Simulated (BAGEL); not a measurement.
**HF/cc-pVTZ (density fitting with qzvpp-jkfit) run of CH3Br (bromomethane)**

What is the vertical singlet–triplet gap of CH3Br (bromomethane) at HF/cc-pVTZ (density fitting with qzvpp-jkfit)? 

Program for the calculation: BAGEL 1.2.2.

8 further runs of the same task are left out: 4 that didn't finish, 4 set aside as unsound or not needed.

**The experiment to reproduce.**

From NIST CCCBDB, for the gas: dipole moment 1.81 D.

How close the calculation comes is told below.

## Step 1: The system as given

CH3Br: 5 atoms, total charge 0, spin state singlet. SMILES: `CBr`. Geometry: relaxed at PBE0-D4/def2-TZVP.

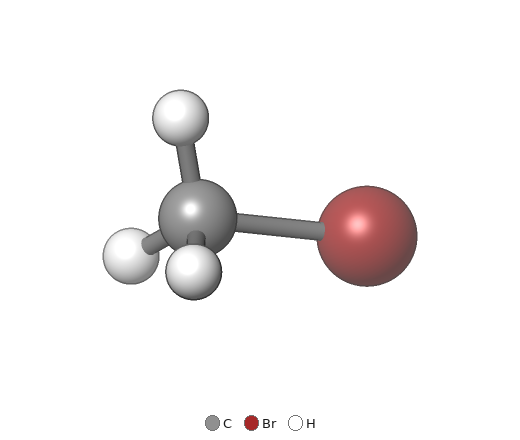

Viewed from a chosen angle; carbon grey, bromine red, hydrogen white.

## Step 2: The energy at HF/cc-pVTZ (density fitting with qzvpp-jkfit)

Contents of hf.json:

```json
{ "bagel": [

{
  "title": "molecule",
  "basis": "cc-pvtz.json",
  "df_basis": "qzvpp-jkfit",
  "angstrom": true,
  "geometry": [
    { "atom": "C", "xyz": [   -0.106300,    0.123600,    0.088400 ] },
    { "atom": "Br", "xyz": [    1.001100,   -1.164400,   -0.833200 ] },
    { "atom": "H", "xyz": [    0.516500,    0.973700,    0.351300 ] },
    { "atom": "H", "xyz": [   -0.506300,   -0.354100,    0.978000 ] },
    { "atom": "H", "xyz": [   -0.905000,    0.421200,   -0.584500 ] }
  ]
},
{ "title": "hf" },
{ "title": "print", "file": "orbitals.molden", "orbitals": true }

]}
```

The basis set cc-pVTZ is read from a file made from the Basis Set Exchange's data (not shown).

The run is started by

```console
BAGEL_NUM_THREADS=1 BAGEL hf.json > hf.out
```

Log:

```text
* using 1 threads per process

  ===============================================================
  ===============================================================

  *** Geometry ***

  { "atom" : "C", "xyz" : [     -0.200878,      0.233570,      0.167052 ] },
  { "atom" : "Br", "xyz" : [      1.891805,     -2.200397,     -1.574520 ] },
  { "atom" : "H", "xyz" : [      0.976044,      1.840026,      0.663861 ] },
  { "atom" : "H", "xyz" : [     -0.956768,     -0.669152,      1.848152 ] },
  { "atom" : "H", "xyz" : [     -1.710202,      0.795953,     -1.104545 ] },

  Number of auxiliary basis functions:      395

  Since a DF basis is specified, we compute 2- and 3-index integrals:
    o Being stored without compression. Storage requirement is 0.042 GB

  Number of basis functions:      115
  Number of electrons      :       44

    * METHOD: MOLECULE                             0.24

  *** RHF ***

  === Nuclear Repulsion ===
    89.4597432138

      * DIIS with orbital gradients will be used.

  === RHF iteration (cc-pvtz.json) ===
      0      -2612.03270150          0.01260339           0.07
      1      -2612.08308244          0.00467503           0.07
      2      -2612.09122215          0.00150701           0.07
      3      -2612.09210333          0.00024914           0.07
      4      -2612.09213621          0.00004854           0.07
      5      -2612.09213778          0.00001403           0.07
      6      -2612.09213791          0.00000415           0.07
      7      -2612.09213792          0.00000091           0.07
      8      -2612.09213792          0.00000032           0.07
      9      -2612.09213792          0.00000013           0.07
     10      -2612.09213792          0.00000005           0.07
     11      -2612.09213792          0.00000001           0.07
    * SCF iteration converged.

    * Permanent dipole moment:
           (    0.480817,    -0.559225,    -0.400147) a.u.

    * METHOD: HF                                   1.07

    * METHOD: PRINT                                0.03

  ===============================================================
```

Wall time 1.5 s (1 thread of Arm Neoverse V1, shared host); peak memory 0.13 GiB.

## Step 3: The triplet

Contents of calc.json:

```json
{ "bagel": [

{
  "title": "molecule",
  "basis": "cc-pvtz.json",
  "df_basis": "qzvpp-jkfit",
  "angstrom": true,
  "geometry": [
    { "atom": "C", "xyz": [      -0.106300,       0.123600,       0.088400 ] },
    { "atom": "Br", "xyz": [       1.001100,      -1.164400,      -0.833200 ] },
    { "atom": "H", "xyz": [       0.516500,       0.973700,       0.351300 ] },
    { "atom": "H", "xyz": [      -0.506300,      -0.354100,       0.978000 ] },
    { "atom": "H", "xyz": [      -0.905000,       0.421200,      -0.584500 ] }
  ]
},

{ "title": "uhf", "nopen": 2 },

{ "title": "print", "file": "orbitals.molden", "orbitals": true }

]}
```

The basis set cc-pVTZ is read from a file made from the Basis Set Exchange's data (not shown).

The run is started by

```console
BAGEL_NUM_THREADS=1 BAGEL calc.json > calc.out
```

Log:

```text
* using 1 threads per process

  ===============================================================
  ===============================================================

  *** Geometry ***

  { "atom" : "C", "xyz" : [     -0.200878,      0.233570,      0.167052 ] },
  { "atom" : "Br", "xyz" : [      1.891805,     -2.200397,     -1.574520 ] },
  { "atom" : "H", "xyz" : [      0.976044,      1.840026,      0.663861 ] },
  { "atom" : "H", "xyz" : [     -0.956768,     -0.669152,      1.848152 ] },
  { "atom" : "H", "xyz" : [     -1.710202,      0.795953,     -1.104545 ] },

  Number of auxiliary basis functions:      395

  Since a DF basis is specified, we compute 2- and 3-index integrals:
    o Being stored without compression. Storage requirement is 0.042 GB

  Number of basis functions:      115
  Number of electrons      :       44

    * METHOD: MOLECULE                             0.24

  *** Open-shell HF ***

  === Nuclear Repulsion ===
    89.4597432138

      * DIIS with orbital gradients will be used.

  === UHF iteration (cc-pvtz.json) ===
      0      -2611.76420055          0.03097362           0.14
      1      -2611.85309869          0.01412376           0.14
      2      -2611.87661696          0.00862981           0.14
      3      -2611.88509842          0.00183841           0.14
      4      -2611.88763634          0.00054864           0.14
      5      -2611.88792678          0.00024129           0.14
      6      -2611.88803329          0.00008995           0.14
      7      -2611.88804832          0.00004504           0.14
      8      -2611.88805389          0.00001357           0.14
      9      -2611.88805438          0.00000413           0.14
     10      -2611.88805443          0.00000151           0.14
     11      -2611.88805444          0.00000087           0.14
     12      -2611.88805444          0.00000029           0.14
     13      -2611.88805444          0.00000015           0.14
     14      -2611.88805444          0.00000005           0.14
     15      -2611.88805444          0.00000002           0.14
     16      -2611.88805444          0.00000001           0.14
     17      -2611.88805444          0.00000001           0.14
     18      -2611.88805444          0.00000001           0.14
     19      -2611.88805444          0.00000001           0.14
     20      -2611.88805444          0.00000001           0.14
     21      -2611.88805444          0.00000001           0.14
     22      -2611.88805444          0.00000001           0.14
     23      -2611.88805444          0.00000001           0.14
     24      -2611.88805444          0.00000001           0.14
     25      -2611.88805444          0.00000001           0.14
     26      -2611.88805444          0.00000001           0.14
     27      -2611.88805444          0.00000001           0.14
     28      -2611.88805444          0.00000001           0.14
     29      -2611.88805444          0.00000001           0.14
     30      -2611.88805444          0.00000001           0.14
     31      -2611.88805444          0.00000001           0.14
     32      -2611.88805444          0.00000001           0.14
     33      -2611.88805444          0.00000001           0.14
     34      -2611.88805444          0.00000002           0.14
     35      -2611.88805444          0.00000004           0.14
     36      -2611.88805444          0.00000004           0.14
     37      -2611.88805443          0.00000027           0.14
     38      -2611.88805444          0.00000007           0.14
     39      -2611.88805444          0.00000008           0.14
     40      -2611.88805444          0.00000003           0.14
     41      -2611.88805444          0.00000003           0.14
     42      -2611.88805444          0.00000003           0.14
     43      -2611.88805444          0.00000001           0.14
     44      -2611.88805444          0.00000001           0.14
     45      -2611.88805443          0.00000012           0.14
     46      -2611.88805443          0.00000038           0.14
     47      -2611.88805443          0.00000031           0.14
     48      -2611.88805443          0.00000015           0.14
     49      -2611.88805443          0.00000028           0.14
     50      -2611.88805443          0.00000021           0.14
     51      -2611.88805443          0.00000003           0.14
     52      -2611.88805443          0.00000002           0.14
     53      -2611.88805443          0.00000011           0.14
     54      -2611.88805443          0.00000008           0.14
     55      -2611.88805443          0.00000008           0.14
     56      -2611.88805443          0.00000008           0.14
     57      -2611.88805443          0.00000015           0.14
     58      -2611.88805443          0.00000024           0.14
     59      -2611.88805443          0.00000036           0.14
     60      -2611.88805442          0.00000078           0.14
     61      -2611.88805442          0.00000015           0.14
     62      -2611.88805442          0.00000115           0.14
     63      -2611.88805442          0.00000018           0.14
     64      -2611.88805442          0.00000045           0.15
     65      -2611.88805442          0.00000009           0.14
     66      -2611.88805442          0.00000006           0.14
     67      -2611.88805442          0.00000002           0.14
     68      -2611.88805442          0.00000000           0.14
    * SCF iteration converged.

    * S^2 (UHF) is 2.0189

    * Permanent dipole moment:
           (    0.064422,    -0.078180,    -0.060714) a.u.

    * METHOD: UHF                                 10.00

    * METHOD: PRINT                                0.03

  ===============================================================
```

It took 11 s on 1 thread of Arm Neoverse V1, shared host; peak memory 0.13 GiB.

## Step 4: Results

Level: HF/cc-pVTZ (density fitting with qzvpp-jkfit).

```
                                        quantity           value
                           singlet: total energy  -2612.09214 Eh
                          singlet: dipole moment          2.13 D
                            singlet: HOMO energy       -10.91 eV
                            singlet: LUMO energy         3.24 eV
                          singlet: HOMO–LUMO gap        14.15 eV
                           triplet: total energy  -2611.88805 Eh
                          triplet: dipole moment          0.30 D
                                   triplet: ⟨S²⟩           2.019
vertical energy of the triplet above the singlet        5.553 eV
```

In words: At this shape the triplet lies 5.55 eV (536 kJ/mol) above the singlet. At HF/cc-pVTZ: The measured dipole moment is 1.81 D (NIST CCCBDB); the computed value is 0.32 D (18 %) too high.
